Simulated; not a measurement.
## BNH4: geometry relaxation

The run: geometry relaxation of BNH4. Method and program: RKS PBE0-D4/def2-TZVP.

Figures and captions count atoms from 1; the log counts them from 0 in places.

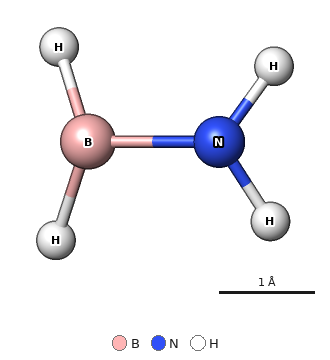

**Figure 1.** The input geometry (ball-and-stick view, seen at a tilt). Bond lengths as drawn: B–H 1.22 Å, B–N 1.49 Å and H–N 1.01 Å.

Input file
```yaml
crystal:
  periodic: [false, false, false]
  atoms:
    - {symbol: B, position_ang: [-0.471836, -0.714366, 0.717271]}
    - {symbol: N, position_ang: [0.448969, -1.647150, 0.000640]}
    - {symbol: H, position_ang: [-1.607083, -0.654708, 0.275101]}
    - {symbol: H, position_ang: [-0.433352, -0.787802, 1.934352]}
    - {symbol: H, position_ang: [0.051762, -2.173063, -0.761117]}
    - {symbol: H, position_ang: [0.978243, -2.277430, 0.581413]}
basis:
  gaussian: {orbitals: def2-TZVP}
hamiltonian: {xc: pbe0, dispersion: d4}
relax: {f_tol: 0.005, max_steps: 200}
```

Run as:
```bash
dft run in.yaml --threads 4 --pin off --events-out ev --progress --plain --max-ram 9574MiB
```

Log
```
Functional definition: PBE0
  name "PBE0"
  cite "Adamo & Barone, J. Chem. Phys. 110, 6158 (1999) doi:10.1063/1.478522"
  cite "Perdew, Burke & Ernzerhof, Phys. Rev. Lett. 77, 3865 (1996) doi:10.1103/PhysRevLett.77.3865"
  parent pbe
  parameter a = 0.25
  parameter kappa = 0.804
  parameter beta = 0.06672455060314922
  exchange = (1 - a)*pbe_x(kappa = kappa, mu = beta*pi^2/3) + a*exact_x
  correlation = pbe_c(beta = beta)
500 factors; their error is unknown
mean field evaluation 1: about -2224.1296 eV, gradient 5.2e1 eV
mean field evaluation 2: about -2215.3564 eV, gradient 7.8e1 eV
mean field evaluation 4: about -2229.3842 eV, gradient 2.7e0 eV
mean field evaluation 8: about -2229.4011 eV, gradient 2.7e-2 eV
mean field -2229.40114596 eV, -81.9289809716 hartree, gradient 3.4e-5 eV, S^2 0.000000; 0 other end points of the search recorded, 0 dependent functions left out
the calculation of the forces begins
reference -2229.40117239 eV, -81.9289819429 hartree; 8, 8 occupied and 78, 78 virtual orbitals, 500 factors
relax step   1: F+E_penalty+E_count = -2229.43873991 eV  Δ(F+E_penalty+E_count) = +0.000e0 eV  max|allowed force component| = 4.391e0 eV/Å  Δτ_max = 0.0000 Å  (23 SCF iters, accepted)
these checks for a lower state are left out or cut short: starts, cluster_reference, orbital_swaps, neighbouring_geometries, increment
500 factors; their error is unknown
mean field evaluation 16: about -2230.0677 eV, gradient 1.9e-1 eV
mean field -2230.06445829 eV, -81.9533572500 hartree, gradient 2.2e-5 eV, S^2 0.000000; 0 other end points of the search recorded, 0 dependent functions left out
the calculation of the forces begins
reference -2230.06448466 eV, -81.9533582192 hartree; 8, 8 occupied and 78, 78 virtual orbitals, 500 factors
relax step   2: F+E_penalty+E_count = -2230.10198282 eV  Δ(F+E_penalty+E_count) = -6.632e-1 eV  max|allowed force component| = 1.547e0 eV/Å  Δτ_max = 0.2000 Å  (27 SCF iters, accepted)
these checks for a lower state are left out or cut short: starts, cluster_reference, orbital_swaps, neighbouring_geometries, increment
500 factors; their error is unknown
mean field -2230.25398370 eV, -81.9603221804 hartree, gradient 1.2e-5 eV, S^2 0.000000; 0 other end points of the search recorded, 0 dependent functions left out
the calculation of the forces begins
reference -2230.25401010 eV, -81.9603231509 hartree; 8, 8 occupied and 78, 78 virtual orbitals, 500 factors
relax step   3: F+E_penalty+E_count = -2230.29143497 eV  Δ(F+E_penalty+E_count) = -1.895e-1 eV  max|allowed force component| = 1.304e0 eV/Å  Δτ_max = 0.1999 Å  (31 SCF iters, accepted)
these checks for a lower state are left out or cut short: starts, cluster_reference, orbital_swaps, neighbouring_geometries, increment
500 factors; their error is unknown
mean field evaluation 32: about -2230.3262 eV, gradient 2.1e-1 eV
mean field -2230.32630002 eV, -81.9629797561 hartree, gradient 1.2e-5 eV, S^2 0.000000; 0 other end points of the search recorded, 0 dependent functions left out
the calculation of the forces begins
reference -2230.32632648 eV, -81.9629807288 hartree; 8, 8 occupied and 78, 78 virtual orbitals, 500 factors
relax step   4: F+E_penalty+E_count = -2230.36374636 eV  Δ(F+E_penalty+E_count) = -7.231e-2 eV  max|allowed force component| = 1.718e-1 eV/Å  Δτ_max = 0.0440 Å  (27 SCF iters, accepted)
these checks for a lower state are left out or cut short: starts, cluster_reference, orbital_swaps, neighbouring_geometries, increment
500 factors; their error is unknown
mean field -2230.32757512 eV, -81.9630266154 hartree, gradient 1.2e-5 eV, S^2 0.000000; 0 other end points of the search recorded, 0 dependent functions left out
the calculation of the forces begins
reference -2230.32760163 eV, -81.9630275895 hartree; 8, 8 occupied and 78, 78 virtual orbitals, 500 factors
relax step   5: F+E_penalty+E_count = -2230.36502773 eV  Δ(F+E_penalty+E_count) = -1.281e-3 eV  max|allowed force component| = 2.788e-2 eV/Å  Δτ_max = 0.0056 Å  (28 SCF iters, accepted)
these checks for a lower state are left out or cut short: starts, cluster_reference, orbital_swaps, neighbouring_geometries, increment
500 factors; their error is unknown
mean field -2230.32768870 eV, -81.9630307894 hartree, gradient 1.8e-5 eV, S^2 0.000000; 0 other end points of the search recorded, 0 dependent functions left out
the calculation of the forces begins
reference -2230.32771521 eV, -81.9630317634 hartree; 8, 8 occupied and 78, 78 virtual orbitals, 500 factors
relax step   6: F+E_penalty+E_count = -2230.36514092 eV  Δ(F+E_penalty+E_count) = -1.132e-4 eV  max|allowed force component| = 9.458e-3 eV/Å  Δτ_max = 0.0017 Å  (20 SCF iters, accepted)
these checks for a lower state are left out or cut short: starts, cluster_reference, orbital_swaps, neighbouring_geometries, increment
500 factors; their error is unknown
mean field -2230.32769463 eV, -81.9630310073 hartree, gradient 2.2e-5 eV, S^2 0.000000; 0 other end points of the search recorded, 0 dependent functions left out
the calculation of the forces begins
reference -2230.32772114 eV, -81.9630319815 hartree; 8, 8 occupied and 78, 78 virtual orbitals, 500 factors
relax step   7: F+E_penalty+E_count = -2230.36514645 eV  Δ(F+E_penalty+E_count) = -5.522e-6 eV  max|allowed force component| = 7.895e-3 eV/Å  Δτ_max = 0.0011 Å  (18 SCF iters, accepted)
these checks for a lower state are left out or cut short: starts, cluster_reference, orbital_swaps, neighbouring_geometries, increment
500 factors; their error is unknown
mean field -2230.32769778 eV, -81.9630311231 hartree, gradient 7.4e-5 eV, S^2 0.000000; 0 other end points of the search recorded, 0 dependent functions left out
the calculation of the forces begins
reference -2230.32772429 eV, -81.9630320973 hartree; 8, 8 occupied and 78, 78 virtual orbitals, 500 factors
relax step   8: F+E_penalty+E_count = -2230.36514980 eV  Δ(F+E_penalty+E_count) = -3.354e-6 eV  max|allowed force component| = 1.462e-4 eV/Å  Δτ_max = 0.0004 Å  (17 SCF iters, accepted)
500 factors; their error is unknown
mean field evaluation 64: about -2230.1590 eV, gradient 8.2e0 eV
```

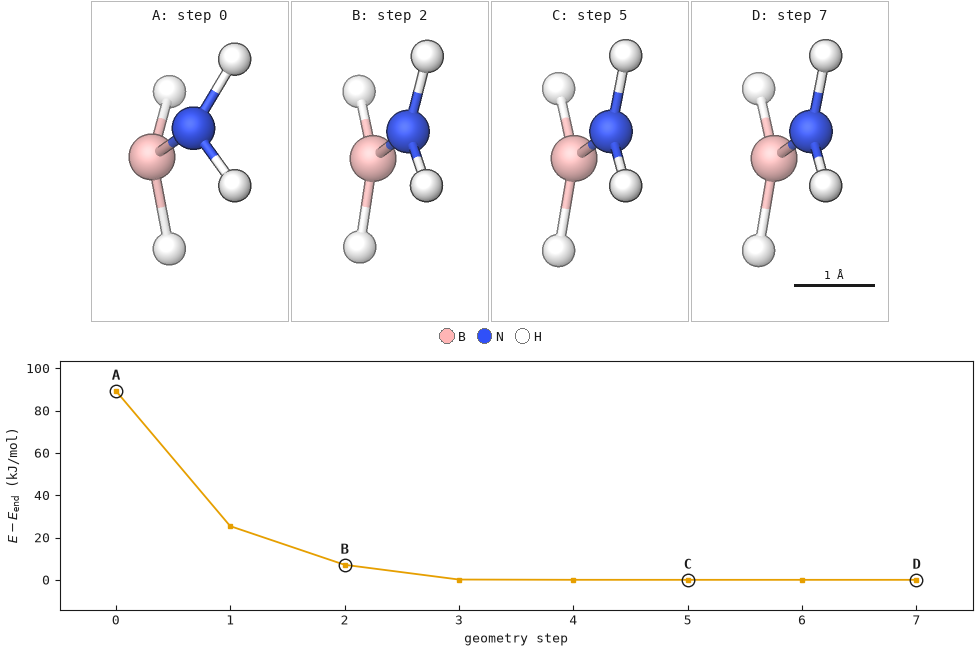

**Figure 2.** Frames of the relaxation (ball-and-stick view, seen at an oblique angle) above the curves, on which the letters mark them (the first geometry is step 0 here and step 1 in the log).

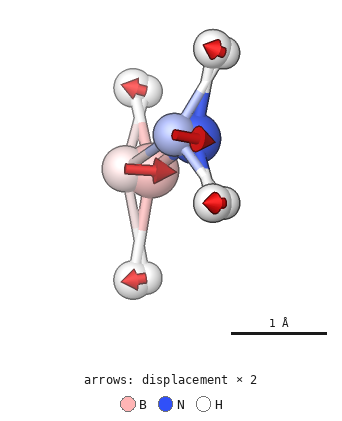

**Figure 3.** Start (faint) and end (solid) with the displacements as red arrows, magnified 2 times (ball-and-stick view, seen at an oblique angle). The two geometries are laid on each other by the best rigid fit. The atom that moves furthest after the best rigid fit is B1 (0.28 Å). Largest moves by element: B 0.28 Å, N 0.27 Å, H 0.14 Å. Among the contacts that change: B1–N2 1.494 → 1.385 Å, B1–H3 1.220 → 1.197 Å. Among the angles that change: H3–B1–H4 113.2° → 122.0°, B1–N2–H5 116.5° → 123.2°, H5–N2–H6 108.5° → 113.5°. After 7 geometry steps the energy has fallen by 89.4 kJ/mol. The largest force component goes from 4.4 to 0.00015 eV/Å. (Atoms are counted from 1 in the order of the input.)

```
mean field -2230.32769778 eV, -81.9630311231 hartree, gradient 7.4e-5 eV, S^2 0.000000; 1 other end points of the search recorded, 0 dependent functions left out
the calculation of the forces begins
reference -2230.32772429 eV, -81.9630320973 hartree; 8, 8 occupied and 78, 78 virtual orbitals, 500 factors
Total energy: -2230.36517631 eV, -81.9644084335 hartree
Atom 0 at    -0.598039    -0.957404     0.789321 Å, force     0.000146    -0.000137    -0.000136 eV/Å
Atom 1 at     0.265729    -1.806012     0.117138 Å, force    -0.000050     0.000081     0.000110 eV/Å
Atom 2 at    -1.559409    -0.534079     0.215316 Å, force    -0.000014     0.000055    -0.000059 eV/Å
Atom 3 at    -0.360647    -0.669459     1.926711 Å, force     0.000026    -0.000095     0.000013 eV/Å
Atom 4 at     0.127857    -2.089340    -0.838105 Å, force    -0.000084    -0.000015     0.000068 eV/Å
Atom 5 at     1.091212    -2.198225     0.537278 Å, force    -0.000025     0.000111     0.000005 eV/Å
Dipole moment:     0.257686    -0.253162    -0.200529 e Å
```

Trajectory as extended XYZ (Å, eV, eV/Å), 8 frames, from step=1 to step=8
```
6
Properties=species:S:1:pos:R:3:forces:R:3 step=1 energy=-2229.43874
B    -0.4718   -0.7144    0.7173    0.0474  -4.3905  -0.3468
N     0.4490   -1.6471    0.0006   -1.9543   1.6064   1.4857
H    -1.6071   -0.6547    0.2751    0.7027   1.0387  -0.4207
H    -0.4334   -0.7878    1.9344    0.6869   1.0424  -0.4082
H     0.0518   -2.1731   -0.7611    0.0858   0.3722  -0.3884
H     0.9782   -2.2774    0.5814    0.4315   0.3309   0.0785
6
Properties=species:S:1:pos:R:3:forces:R:3 step=2 energy=-2230.10198
B    -0.5530   -0.8918    0.7612    0.2131  -0.9212  -0.2180
N     0.4155   -1.6594    0.0228   -1.5470   0.0633   1.0984
H    -1.6122   -0.5730    0.2199    0.7882   0.0404   0.2120
H    -0.3791   -0.7126    1.9669    0.0563   0.1237  -0.7947
H     0.0771   -2.1556   -0.7916    0.2322   0.3475  -0.1489
H     1.0184   -2.2621    0.5684    0.2572   0.3463  -0.1488
6
Properties=species:S:1:pos:R:3:forces:R:3 step=3 energy=-2230.29144
B    -0.6022   -0.9436    0.7925    0.7196  -0.6876  -0.5628
N     0.2747   -1.7684    0.1137    0.2663  -0.4796  -0.1225
H    -1.5261   -0.5494    0.2401   -1.0873   0.4825  -0.6392
H    -0.3778   -0.6880    1.8864    0.2663   0.3543   1.3038
H     0.1159   -2.1021   -0.8245   -0.0082   0.1480   0.0479
H     1.0823   -2.2030    0.5394   -0.1567   0.1824  -0.0272
6
Properties=species:S:1:pos:R:3:forces:R:3 step=4 energy=-2230.36375
B    -0.6004   -0.9553    0.7911    0.1718  -0.1653  -0.1335
N     0.2654   -1.8050    0.1176   -0.1415   0.1250   0.0848
H    -1.5549   -0.5378    0.2138   -0.1196   0.0647  -0.0387
H    -0.3578   -0.6731    1.9226   -0.0004   0.0513   0.1317
H     0.1262   -2.0875   -0.8357   -0.0025  -0.0288  -0.0805
H     1.0882   -2.1960    0.5383    0.0923  -0.0469   0.0361
6
Properties=species:S:1:pos:R:3:forces:R:3 step=5 energy=-2230.36503
B    -0.5992   -0.9562    0.7902    0.0260  -0.0260  -0.0195
N     0.2647   -1.8050    0.1179    0.0279  -0.0253  -0.0164
H    -1.5596   -0.5349    0.2129   -0.0021   0.0087   0.0179
H    -0.3585   -0.6706    1.9276   -0.0171   0.0104  -0.0035
H     0.1282   -2.0895   -0.8378   -0.0084   0.0142   0.0214
H     1.0911   -2.1983    0.5369   -0.0264   0.0178   0.0000
6
Properties=species:S:1:pos:R:3:forces:R:3 step=6 energy=-2230.36514
B    -0.5983   -0.9571    0.7895    0.0095  -0.0094  -0.0077
N     0.2655   -1.8058    0.1173   -0.0035   0.0035   0.0028
H    -1.5594   -0.5345    0.2145   -0.0011   0.0031   0.0056
H    -0.3598   -0.6699    1.9269   -0.0055   0.0033  -0.0004
H     0.1277   -2.0891   -0.8380    0.0000  -0.0003  -0.0002
H     1.0910   -2.1981    0.5375    0.0006  -0.0002  -0.0001
6
Properties=species:S:1:pos:R:3:forces:R:3 step=7 energy=-2230.36515
B    -0.5980   -0.9574    0.7893   -0.0029   0.0029   0.0024
N     0.2657   -1.8060    0.1172    0.0007  -0.0007  -0.0008
H    -1.5594   -0.5339    0.2154    0.0004  -0.0008  -0.0001
H    -0.3608   -0.6695    1.9268    0.0005  -0.0001  -0.0006
H     0.1281   -2.0896   -0.8378   -0.0042   0.0002  -0.0079
H     1.0912   -2.1982    0.5369    0.0056  -0.0015   0.0070
6
Properties=species:S:1:pos:R:3:forces:R:3 step=8 energy=-2230.36515
B    -0.5980   -0.9574    0.7893    0.0001  -0.0001  -0.0001
N     0.2657   -1.8060    0.1171   -0.0001   0.0001   0.0001
H    -1.5594   -0.5341    0.2153    0.0000   0.0001  -0.0001
H    -0.3606   -0.6695    1.9267    0.0000  -0.0001   0.0000
H     0.1279   -2.0893   -0.8381   -0.0001   0.0000   0.0001
H     1.0912   -2.1982    0.5373    0.0000   0.0001   0.0000
```

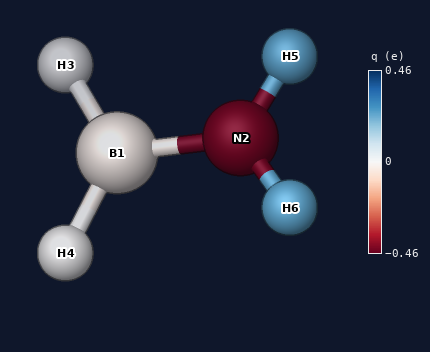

**Figure 4.** Mulliken charges, as the colour of each atom (ball-and-stick view, seen at a tilt; atoms are numbered from 1 in the order of the input; Mulliken charges depend strongly on the basis). By element: B −0.03, N −0.44 and H −0.01 to +0.24 e.

Summary

- outcome: converged
- total energy: −2230.3652 eV
- mean-field energy: −2230.3277 eV
- dispersion energy: −0.0375 eV
- SCF solution under orbital rotations: stable
- largest force (length of the vector) at the end: under 0.001 eV/Å
- dipole moment: 1.98 D
- hardware: 4 threads of Arm Neoverse V1, 23 GiB of memory available, shared host
- wall time: 3.3 s (CPU time 11 s)
- peak memory: 0.57 GiB
